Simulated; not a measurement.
**EuGaCu (C2/m): a vacancy on Ga**

Aim: put a vacancy on Ga into a supercell of EuGaCu (C2/m) with 24 atoms, relax the atoms and find what it costs and how the neighbours respond.

Method: DFT PBEsol, scalar-relativistic, plane waves, PAW.

1 further run of the same task is left out (set aside as unsound or not needed).

### Step 1. The starting structure

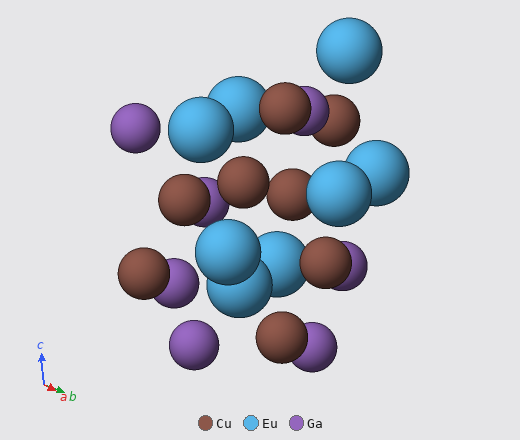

The starting structure, seen slightly off an axis (copper brown, europium blue, gallium purple). Each atom of the cell is drawn once, at one copy chosen for all pictures, so bonds across the cell's faces may be missing.

The coordinates of this cell stand in the input of its own run.

The host was relaxed before at PBEsol: a = 9.992 Å, b = 4.407 Å, c = 7.236 Å, α = 90.00°, β = 132.72°, γ = 90.00° (conventional cell), 19.507 Å³/atom.

Places, in fractions of the supercell: a vacancy on Ga at (0.130, 0.700, 0.330). Its neighbours start displaced at random, with a spread of 0.03 Å in each coordinate.

### Step 2. The perfect crystal in the supercell of 24 atoms

The input, input.yaml:

```yaml
crystal:
  lattice:
    - [4.9676174937, -4.4070260992, 5.2613712152]
    - [-4.9676174937, -4.4070260992, -5.2613712152]
    - [5.0237066703, 4.4070260992, -5.3716507396]
  atoms:
    - { symbol: Cu, position: [0.5482462306, 0.6130090319, 0.6612552625] }
    - { symbol: Cu, position: [0.2982462306, 0.8630090319, 0.1612552625] }
    - { symbol: Cu, position: [0.7982462306, 0.3630090319, 0.1612552625] }
    - { symbol: Cu, position: [0.0482462306, 0.1130090319, 0.6612552625] }
    - { symbol: Cu, position: [0.4517537694, 0.3869909681, 0.3387447375] }
    - { symbol: Cu, position: [0.2017537694, 0.6369909681, 0.8387447375] }
    - { symbol: Cu, position: [0.7017537694, 0.1369909681, 0.8387447375] }
    - { symbol: Cu, position: [0.9517537694, 0.8869909681, 0.3387447375] }
    - { symbol: Eu, position: [0.1515125802, 0.4057180143, 0.0572305945], spin: 7.31 }
    - { symbol: Eu, position: [0.9015125802, 0.6557180143, 0.5572305945], spin: 7.31 }
    - { symbol: Eu, position: [0.4015125802, 0.1557180143, 0.5572305945], spin: 7.31 }
    - { symbol: Eu, position: [0.6515125802, 0.9057180143, 0.0572305945], spin: 7.31 }
    - { symbol: Eu, position: [0.8484874198, 0.5942819857, 0.9427694055], spin: 7.31 }
    - { symbol: Eu, position: [0.5984874198, 0.8442819857, 0.4427694055], spin: 7.31 }
    - { symbol: Eu, position: [0.0984874198, 0.3442819857, 0.4427694055], spin: 7.31 }
    - { symbol: Eu, position: [0.3484874198, 0.0942819857, 0.9427694055], spin: 7.31 }
    - { symbol: Ga, position: [0.1299102869, 0.7004571236, 0.3303674106] }
    - { symbol: Ga, position: [0.8799102869, 0.9504571236, 0.8303674106] }
    - { symbol: Ga, position: [0.3799102869, 0.4504571236, 0.8303674106] }
    - { symbol: Ga, position: [0.6299102869, 0.2004571236, 0.3303674106] }
    - { symbol: Ga, position: [0.8700897131, 0.2995428764, 0.6696325894] }
    - { symbol: Ga, position: [0.6200897131, 0.5495428764, 0.1696325894] }
    - { symbol: Ga, position: [0.1200897131, 0.0495428764, 0.1696325894] }
    - { symbol: Ga, position: [0.3700897131, 0.7995428764, 0.6696325894] }
basis:
  ecutwfc: 420
  xc_grid: 2
kpoints:
  mp_grid: { grid: [3, 3, 3], shift: [0.0, 0.0, 0.0] }
hamiltonian:
  xc: pbesol
scf:
  occupations: { method: gaussian, width: 0.05 }
  lower_state_search: "off"
output:
  forces: true
  stress: true
  eigenvalues: true
  populations: true
magnetization:
  spin_polarized: true
```

Command:

```sh
dft run input.yaml --threads 8 --pin off --max-ram 14336MiB --backend cpu --events-out ev --progress --plain --runs-dir out
```

What it wrote:

```text
Warning: RAYON_NUM_THREADS=8 ignored (pool sized by the plan → 8); use --threads N
Eu: projections on atomic orbitals take those of the free atom [Kr 4d10] 4f7 5s2 5p6 5d0 6s2, of charge +0.00 (hamiltonian.pseudopotentials.projection_atoms); the dataset's partial waves leave at most 1.0e-3 of an orbital's norm unspanned inside its sphere
Engine: dft, aarch64-unknown-linux-gnu
Pseudopotentials: kind: paw
Pseudopotential: Cu, paw, valence charge 19, recommended cutoff 420 eV (normal), Cu.paw
Pseudopotential: Eu, paw, valence charge 17, recommended cutoff 420 eV (normal), Eu.paw
Pseudopotential: Ga, paw, valence charge 13, recommended cutoff 420 eV (normal), Ga.paw
Functional definition: PBEsol
  exchange = pbesol_x
  correlation = pbesol_c
Crystal: 24 atoms, lattice volume = 468.166 Å³
Basis set: ecut = 420 eV, 9165 PW (Γ), exchange–correlation on 120×120×120 points (8 copies of the dense FFT grid, shifted against one another)
Bands: 271, of which v1, the nominal top of the filled ones, is band 196 counted from 1 (195 counted from 0)
Symmetry: 16 space group operations
Space group: C2/m (ITA 12), of the structure as read, at distance tolerance 7.8e-5 Å
Magnetic group: BNS 12.58 (UNI 65), of the structure as read, at distance tolerance 7.8e-5 Å
k-points: 10 of 27
Non-local potential: Cu, projectors of the file, l = 0: 3, l = 1: 2, l = 2: 3, l = 3: 1
Non-local potential: Eu, projectors of the file, l = 0: 3, l = 1: 2, l = 2: 2, l = 3: 3
Non-local potential: Ga, projectors of the file, l = 0: 2, l = 1: 2, l = 2: 3, l = 3: 1
PAW form: soft (Blöchl's): semilocal exchange-correlation on the pseudo side does not see the compensation charge
PAW frozen core: Cu, regenerated for the run's functional, and the local potential with it (the file was generated under x = pbe(κ = 0.804, μ = 0.2195149727645171), c = pbe(β = 0.06672455060314922))
PAW frozen core: Eu, regenerated for the run's functional, and the local potential with it (the file was generated under x = pbe(κ = 0.804, μ = 0.2195149727645171), c = pbe(β = 0.06672455060314922))
PAW frozen core: Ga, regenerated for the run's functional, and the local potential with it (the file was generated under x = pbe(κ = 0.804, μ = 0.2195149727645171), c = pbe(β = 0.06672455060314922))
PAW one-centre angular grid: Cu, 590 points (default); XC on 64 Gauss nodes
PAW one-centre angular grid: Eu, 590 points (default); XC on 64 Gauss nodes
PAW one-centre angular grid: Ga, 590 points (default); XC on 64 Gauss nodes
Initial density: superposition of atomic densities (chi_scale 0.1, normalization cell)
Starting moments: Σ|m| = 58.48 μB on 8 of 24 sites
Initial wavefunctions: pseudopotential atomic-orbital guess
Functional: x = pbesol(κ = 0.804, μ = 0.12345679012345678), c = pbesol(β = 0.046)
SCF iter   1: F=—  HF=-151991.812020 eV  |F-HF|=—  |Δ(HF+E_count)|=         —  Δρ=3.16e-1 (↑3.16e-1 ↓2.55e-1)  dr2=5.53e2  dr2_m=2.05e2  M=61.113 μB ∫|m|=62.698 μB  β_m=1.00  ethr=3.10e-3  ⟨swp⟩=4.2  Hψ=19802  notcnv=0  defer=234
preconditioner: auto → Kerker (q_TF=auto, 2.649 Å⁻¹)  [metal: Δε(μ)=0.001 eV  Ē_g=10.389 eV  σ=0.050 eV  W_gap=0.01  n_scr=150 (ndim 8)  ℏωp=30.3 eV  f_vac=0.000  D(μ)=31.49/eV (n_scr^D=342)]
spin=Collinear: Kerker preconditioning applied to the charge; magnetization (m = ρ↑ − ρ↓) channel mixes plain (no charge-response kernel on spin).
SCF iter   2: F=—  HF=-151956.297610 eV  |F-HF|=—  |Δ(HF+E_count)|=    3.55e1  Δρ=1.47e-1 (↑1.47e-1 ↓8.90e-2)  dr2=1.73e2  dr2_m=8.85e0  M=48.508 μB ∫|m|=49.233 μB  β_m=0.30  ethr=3.10e-3  ⟨swp⟩=4.0  Hψ=14872  notcnv=0  defer=757
SCF iter   3: F=—  HF=-151957.041241 eV  |F-HF|=—  |Δ(HF+E_count)|=   7.44e-1  Δρ=9.48e-2 (↑9.48e-2 ↓2.95e-2)  dr2=2.45e1  dr2_m=1.32e1  M=58.302 μB ∫|m|=58.692 μB  β_m=1.00  ethr=3.10e-3  ⟨swp⟩=3.6  Hψ=13503  notcnv=0  defer=753
SCF iter   4: F=—  HF=-151965.031744 eV  |F-HF|=—  |Δ(HF+E_count)|=    7.99e0  Δρ=4.93e-2 (↑4.93e-2 ↓1.28e-2)  dr2=1.14e1  dr2_m=2.18e0  M=57.787 μB ∫|m|=58.080 μB  β_m=1.00  ethr=3.10e-3  ⟨swp⟩=2.9  Hψ=8987  notcnv=0  defer=783
SCF iter   5: F=—  HF=-151977.091157 eV  |F-HF|=—  |Δ(HF+E_count)|=    1.21e1  Δρ=1.76e-1 (↑1.76e-1 ↓1.40e-2)  dr2=1.37e2  dr2_m=3.40e1  M=44.851 μB ∫|m|=45.841 μB  β_m=0.30  ethr=2.91e-3  ⟨swp⟩=6.0  Hψ=12250  notcnv=0  defer=786
SCF iter   6: F=—  HF=-151976.261224 eV  |F-HF|=—  |Δ(HF+E_count)|=   8.30e-1  Δρ=5.04e-2 (↑5.04e-2 ↓1.92e-2)  dr2=7.50e0  dr2_m=4.31e0  M=57.035 μB ∫|m|=57.410 μB  β_m=1.00  ethr=2.91e-3  ⟨swp⟩=4.5  Hψ=11462  notcnv=0  defer=759
SCF iter   7: F=—  HF=-151977.318015 eV  |F-HF|=—  |Δ(HF+E_count)|=    1.06e0  Δρ=2.48e-2 (↑2.48e-2 ↓9.42e-3)  dr2=3.56e0  dr2_m=5.04e-1  M=56.862 μB ∫|m|=57.168 μB  β_m=1.00  ethr=1.91e-3  ⟨swp⟩=3.1  Hψ=9367  notcnv=0  defer=804
SCF iter   8: F=—  HF=-151979.467670 eV  |F-HF|=—  |Δ(HF+E_count)|=    2.15e0  Δρ=2.39e-2 (↑2.39e-2 ↓5.69e-3)  dr2=3.08e0  dr2_m=4.91e-1  M=56.939 μB ∫|m|=57.254 μB  β_m=1.00  ethr=9.09e-4  ⟨swp⟩=2.9  Hψ=6285  notcnv=0  defer=801
SCF iter   9: F=—  HF=-151979.979848 eV  |F-HF|=—  |Δ(HF+E_count)|=   5.12e-1  Δρ=5.27e-3 (↑5.27e-3 ↓3.47e-3)  dr2=2.39e-1  dr2_m=2.23e-2  M=55.998 μB ∫|m|=56.389 μB  β_m=1.00  ethr=7.87e-4  ⟨swp⟩=4.4  Hψ=8317  notcnv=0  defer=795
SCF iter  10: F=—  HF=-151980.345474 eV  |F-HF|=—  |Δ(HF+E_count)|=   3.66e-1  Δρ=6.82e-3 (↑6.82e-3 ↓4.89e-3)  dr2=4.77e-1  dr2_m=1.82e-2  M=55.994 μB ∫|m|=56.419 μB  β_m=1.00  ethr=6.10e-5  ⟨swp⟩=3.0  Hψ=8919  notcnv=0  defer=792
[... 3 lines left out ...]
Mixer restart at iter 13: flushing history
spin-set hold released at iteration 13 (site moments contracting): the magnetisation degrees of freedom join the quasi-Newton model from the next iteration; the mixer history was flushed
SCF iter  14: F=—  HF=-151980.511194 eV  |F-HF|=—  |Δ(HF+E_count)|=   3.63e-3  Δρ=6.70e-4 (↑6.70e-4 ↓3.00e-4)  dr2=3.31e-3  dr2_m=3.61e-4  M=55.698 μB ∫|m|=56.117 μB  β_m=0.30  ethr=4.24e-7  ⟨swp⟩=2.2  Hψ=8238  notcnv=0  defer=781
SCF iter  15: F=—  HF=-151980.513102 eV  |F-HF|=—  |Δ(HF+E_count)|=   1.91e-3  Δρ=1.38e-3 (↑1.38e-3 ↓3.51e-4)  dr2=6.87e-3  dr2_m=2.51e-3  M=55.578 μB ∫|m|=56.000 μB  β_m=0.09  ethr=4.24e-7  ⟨swp⟩=2.0  Hψ=7881  notcnv=0  defer=781
SCF iter  16: F=—  HF=-151980.513880 eV  |F-HF|=—  |Δ(HF+E_count)|=   7.78e-4  Δρ=3.32e-4 (↑3.32e-4 ↓2.24e-4)  dr2=4.26e-4  dr2_m=1.95e-4  M=55.638 μB ∫|m|=56.057 μB  β_m=0.32  ethr=4.24e-7  ⟨swp⟩=2.0  Hψ=6219  notcnv=0  defer=781
SCF iter  17: F=—  HF=-151980.514830 eV  |F-HF|=—  |Δ(HF+E_count)|=   9.51e-4  Δρ=2.64e-4 (↑2.64e-4 ↓9.21e-5)  dr2=3.98e-4  dr2_m=7.54e-5  M=55.624 μB ∫|m|=56.044 μB  β_m=0.32  ethr=1.09e-7  ⟨swp⟩=2.0  Hψ=8099  notcnv=0  defer=781
SCF iter  18: F=—  HF=-151980.514792 eV  |F-HF|=—  |Δ(HF+E_count)|=   3.82e-5  Δρ=3.71e-5 (↑3.40e-5 ↓3.71e-5)  dr2=1.12e-5  dr2_m=1.40e-7  M=55.635 μB ∫|m|=56.055 μB  β_m=0.35  ethr=1.01e-7  ⟨swp⟩=1.9  Hψ=5495  notcnv=0  defer=781
SCF iter  19: F=—  HF=-151980.514484 eV  |F-HF|=—  |Δ(HF+E_count)|=   3.08e-4  Δρ=1.74e-5 (↑1.38e-5 ↓1.74e-5)  dr2=4.00e-6  dr2_m=1.21e-7  M=55.636 μB ∫|m|=56.055 μB  β_m=0.68  ethr=2.86e-9  ⟨swp⟩=2.2  Hψ=8430  notcnv=0  defer=781
SCF iter  20: F=—  HF=-151980.514489 eV  |F-HF|=—  |Δ(HF+E_count)|=   4.24e-6  Δρ=1.55e-5 (↑1.55e-5 ↓6.25e-6)  dr2=1.20e-6  dr2_m=3.72e-7  M=55.636 μB ∫|m|=56.055 μB  β_m=0.84  ethr=1.02e-9  ⟨swp⟩=2.0  Hψ=8561  notcnv=0  defer=781
SCF iter  21: F=—  HF=-151980.514489 eV  |F-HF|=—  |Δ(HF+E_count)|=   1.26e-8  Δρ=8.31e-6 (↑8.31e-6 ↓3.01e-6)  dr2=3.96e-7  dr2_m=6.72e-8  M=55.636 μB ∫|m|=56.055 μB  β_m=0.79  ethr=3.06e-10  ⟨swp⟩=2.0  Hψ=7927  notcnv=0  defer=781
SCF iter  22: F=-151980.514489 eV  HF=-151980.514489 eV  |F-HF|=4.48e-8  |Δ(HF+E_count)|=   3.53e-8  Δρ=1.98e-6 (↑1.98e-6 ↓1.68e-6)  dr2=4.04e-8  dr2_m=2.62e-9  M=55.636 μB ∫|m|=56.056 μB  ethr=2.55e-11  ⟨swp⟩=11.4  Hψ=31600  notcnv=0
SCF 1 converged in 22 iterations: F = -151980.514489 eV  dr2 = 4.04e-8
SCF converged after 22 iterations
Magnetization: 55.6364 μB (223.8182 up, 168.1818 down)
Absolute magnetization: 56.0521 μB (∫|ρ↑−ρ↓|, with the PAW one-centre terms)
Spin contamination: 0.4314 ħ² per cell (⟨S²⟩ above its minimum at these occupations)
Per-site moments (μB) at R_I (Å): [(-0.005288891422182938, 1.044421155632256), (-0.00528889142218379, 1.0444211556322558), (-0.005288891422183427, 1.044421155632256), (-0.005288891422183552, 1.044421155632256), (-0.005288891422183335, 1.0444211556322565), (-0.0052888914221840945, 1.0444211556322562), (-0.0052888914221834215, 1.0444211556322565), (-0.005288891422184259, 1.0444211556322553), (6.6456529708853065, 1.2300533011280967), (6.645652970885309, 1.2300533011280965), (6.6456529708853065, 1.230053301128097), (6.64565297088531, 1.2300533011280965), (6.645652970885307, 1.2300533011280965), (6.645652970885309, 1.2300533011280965), (6.6456529708853065, 1.230053301128097), (6.645652970885308, 1.2300533011280965), (0.001358789690441336, 1.044421155632256), (0.0013587896904402453, 1.044421155632256), (0.0013587896904409256, 1.0444211556322562), (0.00135878969044169, 1.0444211556322558), (0.0013587896904419163, 1.0444211556322562), (0.0013587896904408794, 1.0444211556322553), (0.0013587896904412179, 1.0444211556322565), (0.0013587896904412086, 1.0444211556322562)]
Free energy (F): -151980.514489 eV
Harris-Foulkes:  -151980.514489 eV  (|F-HF|=4.48e-8)
Internal energy: -151980.479986 eV  (E = F + TS)
E sigma→0 (E₀):  -151980.497237 eV
Entropy (-TS):   -0.034502 eV (-1.438 meV/atom)
Fermi energy:    13.052514 eV
--- Per-component energies (eV) ---
  E_band       = -3151.792771
  E_kinetic    = 6203.963004
  E_local      = -67604.909683  (includes V_loc(G=0)·N_el)
  E_nonlocal   = 10218.860662
  E_hartree    = 29817.335473
  E_xc         = -2702.852953
  E_vxc        = -3051.286369  (∫ρ·V_xc dr)
  E_paw        = -78823.971451  (= ΣΔE_a)
  E_vpaw       = -8553.032937  (= ΣTr[D̂ρ^β])
  E_aug_tail   = 0.001003  (compensation charges beyond the density's cutoff)
  E_ewald      = -49102.154130
  E_core_change = 13.248089  (= ΣΔE_core)
  E_smearing   = -0.034502  (= −TS)
  E_closure    = -0.000000  (closes the sum)
  Σ components = -151980.514489   (vs F -151980.514489, Δ=0.00e0)
--- Forces (eV/Å), atoms counted from 1 ---
  atom   1  Cu    -0.01033695    -0.00000000     0.00702933
  atom   2  Cu    -0.01033695    -0.00000000     0.00702933
  atom   3  Cu    -0.01033695    -0.00000000     0.00702933
  atom   4  Cu    -0.01033695    -0.00000000     0.00702933
  atom   5  Cu     0.01033695     0.00000000    -0.00702933
  atom   6  Cu     0.01033695     0.00000000    -0.00702933
  atom   7  Cu     0.01033695     0.00000000    -0.00702933
  atom   8  Cu     0.01033695     0.00000000    -0.00702933
  atom   9  Eu     0.00867788    -0.00000000     0.02302049
  atom  10  Eu     0.00867788    -0.00000000     0.02302049
  atom  11  Eu     0.00867788    -0.00000000     0.02302049
  atom  12  Eu     0.00867788    -0.00000000     0.02302049
  atom  13  Eu    -0.00867788     0.00000000    -0.02302049
  atom  14  Eu    -0.00867788     0.00000000    -0.02302049
  atom  15  Eu    -0.00867788     0.00000000    -0.02302049
  atom  16  Eu    -0.00867788     0.00000000    -0.02302049
  atom  17  Ga     0.00267907     0.00000000    -0.02217061
  atom  18  Ga     0.00267907     0.00000000    -0.02217061
  atom  19  Ga     0.00267907     0.00000000    -0.02217061
  atom  20  Ga     0.00267907     0.00000000    -0.02217061
  atom  21  Ga    -0.00267907    -0.00000000     0.02217061
  atom  22  Ga    -0.00267907    -0.00000000     0.02217061
  atom  23  Ga    -0.00267907    -0.00000000     0.02217061
  atom  24  Ga    -0.00267907    -0.00000000     0.02217061
  max |Σ_I F_I| component: 1.39e-17 eV/Å
--- Stress (GPa, compression-positive) ---
        0.133577       0.000000      -0.054217
        0.000000      -0.107091      -0.000000
       -0.054216      -0.000000      -0.040037
  P = ⅓ Tr σ = -0.0045 GPa (-0.045 kbar)
--- Band table (eV; the first three rows and the last of 20) ---
  k-point 0 ↑: bands = ["-99.3878", "-99.3878", "-99.3878", "-99.3878", "-99.3861", "-99.3861", "-99.3861", "-99.3861", "-56.9351", "-56.9351", "-56.9351", "-56.9350", "-56.9343", "-56.9343", "-56.9343", "-56.9343", "-56.9189", "-56.9188", "-56.9188", "-56.9188", "-56.9170", "-56.9169", "-56.9169", "-56.9169", "-56.8707", "-56.8706", "-56.8706", "-56.8705", "-56.8496", "-56.8495", "-56.8495", "-56.8494", "-28.0501", "-28.0267", "-28.0238", "-28.0238", "-28.0170", "-28.0159", "-28.0159", "-27.9943", "-7.0673", "-7.0527", "-7.0175", "-7.0100", "-7.0100", "-7.0068", "-7.0068", "-6.9527", "-6.8423", "-6.8396", "-6.8396", "-6.7957", "-6.7463", "-6.7463", "-6.7221", "-6.6969", "-6.6848", "-6.6848", "-6.6822", "-6.6822", "-6.6808", "-6.6309", "-6.6267", "-6.5611", "-1.4718", "-1.4695", "-1.4695", "-1.4625", "-1.3940", "-1.3859", "-1.3859", "-1.3836", "-1.3777", "-1.3764", "-1.3764", "-1.3668", "-1.3521", "-1.3255", "-1.3255", "-1.3212", "-1.3184", "-1.3174", "-1.3157", "-1.3157", "-1.3122", "-1.3080", "-1.3062", "-1.3043", "-1.3043", "-1.3008", "-1.3008", "-1.2855", "-1.2671", "-1.2623", "-1.2623", "-1.2610", "-1.2485", "-1.2485", "-1.2420", "-1.2417", "-1.2103", "-1.2087", "-1.2052", "-1.2052", "4.2627", "5.9718", "5.9718", "6.2138", "6.2647", "7.1624", "7.1624", "7.4584", "8.8024", "8.8024", "8.8680", "9.0633", "9.0633", "9.4963", "9.5166", "9.5402", "9.6981", "9.7130", "9.7296", "9.7296", "9.7417", "9.7947", "9.8076", "9.8076", "9.8556", "9.8783", "9.8887", "9.9299", "9.9299", "9.9511", "9.9514", "9.9550", "9.9671", "9.9671", "9.9694", "10.0355", "10.0355", "10.0683", "10.0683", "10.0687", "10.0882", "10.1444", "10.2723", "10.2723", "10.4069", "10.4315", "10.4315", "10.4927", "10.4927", "10.5110", "10.5420", "10.5760", "10.5760", "10.6069", "10.6110", "11.6787", "11.8444", "11.8444", "11.8738", "12.1120", "12.2008", "12.3412", "12.3664", "12.3664", "12.5231", "12.5323", "12.5323", "12.5431", "12.5431", "12.5498", "12.5527", "12.5764", "12.6298", "12.6317", "12.6327", "12.6327", "12.6364", "12.6520", "12.6565", "12.6565", "12.6678", "12.6678", "12.6799", "12.7052", "12.7054", "12.7054", "12.7180", "12.7251", "12.7296", "12.7324", "12.7331", "12.7339", "12.7441", "12.7449", "12.7500", "12.7500", "12.7582", "12.7582", "12.7649", "12.7649", "12.7663", "12.7694", "12.7694", "12.7714", "12.7747", "12.7774", "12.7890", "12.7975", "12.7975", "12.8075", "12.8075", "12.8095", "12.8219", "12.8438", "12.8560", "12.8619", "12.8619", "13.0592", "13.0592", "13.1823", "13.1910", "13.1910", "13.2421", "13.3005", "13.3134", "13.3134", "14.4220", "14.4220", "14.4226", "14.4226", "14.6936", "14.8447", "14.8923", "14.9872", "15.0247", "15.3963", "15.7137", "15.8634", "16.0009", "16.0818", "16.0975", "16.0975", "16.4981", "16.4981", "16.6491", "16.7636", "16.8632", "16.8632", "17.0359", "17.0425", "17.0425", "17.0926", "17.4176", "17.4368", "17.4368", "17.4938", "17.6621", "17.6640", "17.9574", "17.9600", "18.2251", "18.2251", "18.3935", "18.4627", "19.1991", "19.2996", "19.2996"]
[... 3 lines left out ...]
--- Löwdin populations: 24 sites ---
  site symbol       q [e]    m [muB]
     0     Cu     18.3485    -0.0187
     1     Cu     18.3485    -0.0187
     2     Cu     18.3485    -0.0187
     3     Cu     18.3485    -0.0187
     4     Cu     18.3485    -0.0187
     5     Cu     18.3485    -0.0187
     6     Cu     18.3485    -0.0187
     7     Cu     18.3485    -0.0187
     8     Eu     17.1206     6.9497
     9     Eu     17.1206     6.9497
    10     Eu     17.1206     6.9497
    11     Eu     17.1206     6.9497
    12     Eu     17.1206     6.9497
    13     Eu     17.1206     6.9497
    14     Eu     17.1206     6.9497
    15     Eu     17.1206     6.9497
    16     Ga     13.4228     0.0138
    17     Ga     13.4228     0.0138
    18     Ga     13.4228     0.0138
    19     Ga     13.4228     0.0138
    20     Ga     13.4228     0.0138
    21     Ga     13.4228     0.0138
    22     Ga     13.4228     0.0138
    23     Ga     13.4228     0.0138
  spilling = 0.002205 (of n_electrons = 392.000000)
```

Run time: 79 s. Hardware: 8 threads of Arm Neoverse V2, shared host; peak memory 5.6 GiB.

Result: volume 19.507 Å³/atom, pressure 0.00 GPa, no gap, spin moments in the atoms' spheres Eu 6.65 μB.

[end of part 1 of 2]
